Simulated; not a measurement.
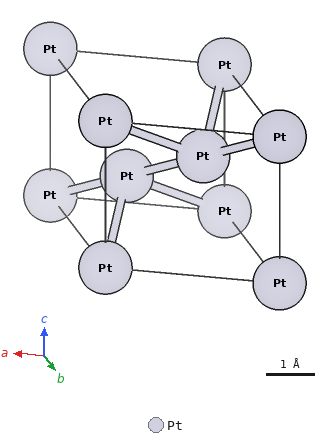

Fig. 1: The structure (ball-and-stick view of the cell 3 times as large as that of the calculation, set on its symmetry axes, seen at an oblique angle). Near neighbours in the crystal (not all of them lie inside the picture): Pt has 6 Pt at 2.44 Å.

**Pt: single-point calculation**

System: Pt (R-3m, 1 atom in the cell).
Method: DFT LDA, scalar-relativistic, plane waves, PAW, PAW set soft_1, no spin polarisation.

The structure derives from a Materials Project entry.

### Output
```
Warning: [file] the record states the generating functional pbe (its physics header spells it `PBE`), which answers neither for hamiltonian.xc's functional nor for the lda family's — results may be inconsistent (PPs are generated against a specific XC)
Engine: dft, aarch64-unknown-linux-gnu
Pseudopotentials: kind: paw
Pseudopotential: Pt, paw, valence charge 18, recommended cutoff 420 eV (normal), [file]
Functional definition: SPW92
  exchange = slater_x
  correlation = pw_c
Crystal: 1 atoms, lattice volume = 13.719 Å³
Basis set: ecut = 420 eV, 279 PW (Γ)
Bands: 13, of which v1, the nominal top of the filled ones, is band 9 counted from 1 (8 counted from 0)
Symmetry: 12 space group operations
Space group: R-3m (ITA 166), of the structure as read, at distance tolerance 2.4e-5 Å
k-points: 1024 of 10648
Non-local potential: Pt, projectors of the file, l = 0: 3, l = 1: 2, l = 2: 2, l = 3: 1
PAW form: soft (Blöchl's): semilocal exchange-correlation on the pseudo side does not see the compensation charge
PAW frozen core: Pt, regenerated for the run's functional, and the local potential with it (the file was generated under x = pbe(κ = 0.804, μ = 0.2195149727645171), c = pbe(β = 0.06672455060314922))
PAW one-centre angular grid: Pt, 590 points (default); XC on 64 Gauss nodes
Initial density: superposition of atomic densities (chi_scale 0.1, normalization cell)
Initial wavefunctions: pseudopotential atomic-orbital guess
Functional: x = slater, c = lda
SCF iter   1: F=—  HF=-12245.493111 eV  |F-HF|=—  |Δ(HF+E_count)|=         —  Δρ=8.46e-2  dr2=7.23e-1  ethr=3.10e-3  ⟨swp⟩=5.0  Hψ=69135  notcnv=0
preconditioner: auto → none  [metal: Δε(μ)=0.004 eV  Ē_g=15.427 eV  σ=0.150 eV  W_gap=0.02  n_scr=6 (ndim 8)  ℏωp=31.7 eV  f_vac=0.000  D(μ)=1.26/eV (n_scr^D=12)  sad-step TF]
SCF iter   2: F=—  HF=-12245.279378 eV  |F-HF|=—  |Δ(HF+E_count)|=   2.14e-1  Δρ=4.05e-2  dr2=1.47e-1  ethr=3.10e-3  ⟨swp⟩=2.0  Hψ=25256  notcnv=0  defer=134
SCF iter   3: F=—  HF=-12245.232197 eV  |F-HF|=—  |Δ(HF+E_count)|=   4.72e-2  Δρ=3.60e-3  dr2=6.63e-4  ethr=8.17e-4  ⟨swp⟩=2.0  Hψ=21664  notcnv=0  defer=134
SCF iter   4: F=—  HF=-12245.232723 eV  |F-HF|=—  |Δ(HF+E_count)|=   5.26e-4  Δρ=3.25e-4  dr2=1.12e-5  ethr=3.69e-6  ⟨swp⟩=2.7  Hψ=24050  notcnv=0  defer=134
SCF iter   5: F=—  HF=-12245.232725 eV  |F-HF|=—  |Δ(HF+E_count)|=   2.15e-6  Δρ=4.77e-5  dr2=1.46e-7  ethr=6.20e-8  ⟨swp⟩=2.7  Hψ=21697  notcnv=0  defer=134
SCF iter   6: F=-12245.232725 eV  HF=-12245.232725 eV  |F-HF|=7.77e-9  |Δ(HF+E_count)|=   3.15e-8  Δρ=1.12e-5  dr2=9.35e-9  ethr=5.56e-10  ⟨swp⟩=8.5  Hψ=84641  notcnv=0
SCF 1 converged in 6 iterations: F = -12245.232725 eV  dr2 = 9.35e-9
  greatest PAW one-centre occupation: 1.000 electrons in one spin orbital (limit 2), on the Pt atom at site 0 (counted from 0), in its partial waves of l = 0
SCF converged after 6 iterations
Free energy (F): -12245.232725 eV
Harris-Foulkes:  -12245.232725 eV  (|F-HF|=7.77e-9)
Internal energy: -12245.218151 eV  (E = F + TS)
E sigma→0 (E₀):  -12245.225438 eV
Entropy (-TS):   -0.014574 eV (-14.574 meV/atom)
Fermi energy:    25.850504 eV
--- Per-component energies (eV) ---
  E_band       = -90.288854
  E_kinetic    = 606.761127
  E_local      = -1373.824290  (includes V_loc(G=0)·N_el)
  E_nonlocal   = 213.240729
  E_hartree    = 532.924792
  E_xc         = -234.012616
  E_vxc        = -274.984953  (∫ρ·V_xc dr)
  E_paw        = -9208.968310  (= ΣΔE_a)
  E_vpaw       = -327.334881  (= ΣTr[D̂ρ^β])
  E_aug_tail   = 0.001110  (compensation charges beyond the density's cutoff)
  E_ewald      = -2781.804600
  E_core_change = 0.463908  (= ΣΔE_core)
  E_smearing   = -0.014574  (= −TS)
  E_closure    = 0.000000  (closes the sum)
  Σ components = -12245.232725   (vs F -12245.232725, Δ=0.00e0)
--- Forces (eV/Å), atoms counted from 1 ---
  atom   1  Pt    -0.00000000     0.00000000     0.00000000
  max |Σ_I F_I| component: 3.12e-31 eV/Å
--- Stress (GPa, compression-positive) ---
       70.592629      -9.040469      -9.040469
       -9.040469      70.592629      -9.040469
       -9.040469      -9.040469      70.592629
  P = ⅓ Tr σ = 70.5926 GPa (705.926 kbar)
--- Band table (eV; the first three rows and the last of 1024) ---
  k-point 0: bands = ["-72.9707", "-26.6477", "-26.5927", "-26.5927", "14.8036", "18.6425", "18.6425", "25.3181", "26.0971", "26.0971", "41.4474", "41.4474", "47.2329"]
  k-point 1: bands = ["-72.9693", "-26.6542", "-26.6061", "-26.5915", "14.8841", "18.6506", "18.7058", "25.2865", "26.0431", "26.0727", "41.4579", "41.5469", "46.7737"]
  k-point 2: bands = ["-72.9652", "-26.6978", "-26.6205", "-26.5879", "15.1165", "18.6735", "18.8966", "25.1835", "25.8916", "26.0234", "41.3305", "41.8296", "45.9936"]
  k-point 1023: bands = ["-72.7729", "-27.5162", "-27.5162", "-27.0515", "18.1992", "18.1992", "21.5275", "28.7011", "28.7011", "34.0783", "35.6390", "35.6390", "44.4269"]
```

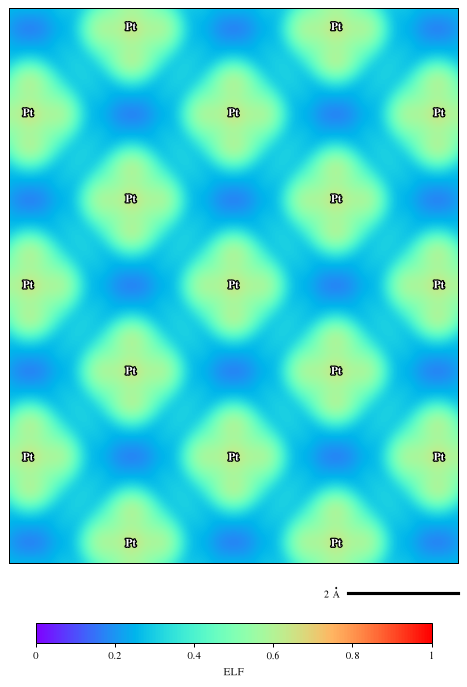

Fig. 2: Electron localisation function on the (011̄) plane of the conventional cell. Atoms in the plane: Pt. Pt–Pt (2.44 Å): the ELF is about 0.30 at the midpoint (no shared electron pair). The strong features right at Pt lie inside the PAW spheres (semicore, d or f shells) and say nothing about bonding. Core electrons are frozen (PAW), so the fields are smoothed inside the atomic spheres.

This output came from the following input.

### The input
```yaml
crystal:
  lattice:
    - [-1.1067641062, 1.5357287856, 1.5357287856]
    - [1.5357287856, -1.1067641062, 1.5357287856]
    - [1.5357287856, 1.5357287856, -1.1067641062]
  atoms:
    - { symbol: Pt, position: [0.0, 0.0, 0.0] }
basis:
  ecutwfc: 420
kpoints:
  mp_grid: { grid: [22, 22, 22] }
hamiltonian:
  xc: lda
  pseudopotentials: { kind: paw, paw: { folder: soft_1 } }
scf:
  occupations: { method: gaussian, width: 0.15 }
output:
  forces: true
  stress: true
  eigenvalues: true
  write_density: true
  write_potential: true
  elf: true
  volumetric_format: npy
```

Run as:
```bash
dft run input.yaml --threads 1 --pin off --max-ram 2048MiB --backend cpu --events-out ev --progress --plain --runs-dir out
```

### Results in brief

- outcome: converged
- space group (tolerance 0.01 Å): R-3m (166)
- electrons treated: 18
- free energy: −12245.2327 eV
- Fermi energy: 25.851 eV
- gap on the k-point mesh: none (metallic)
- pressure: 70.59 GPa
- largest force (length of the vector): under 0.001 eV/Å
- hardware: 1 thread of Arm Neoverse N1, 98 GiB of memory available, shared host
- wall time: 23 s
- peak memory: 0.41 GiB

### Remarks

The program warns: the PAW datasets were made with another functional. Spin–orbit coupling is left out, which matters for Pt. The cell is under a pressure of 71 GPa at this level, so it is not at its equilibrium volume.
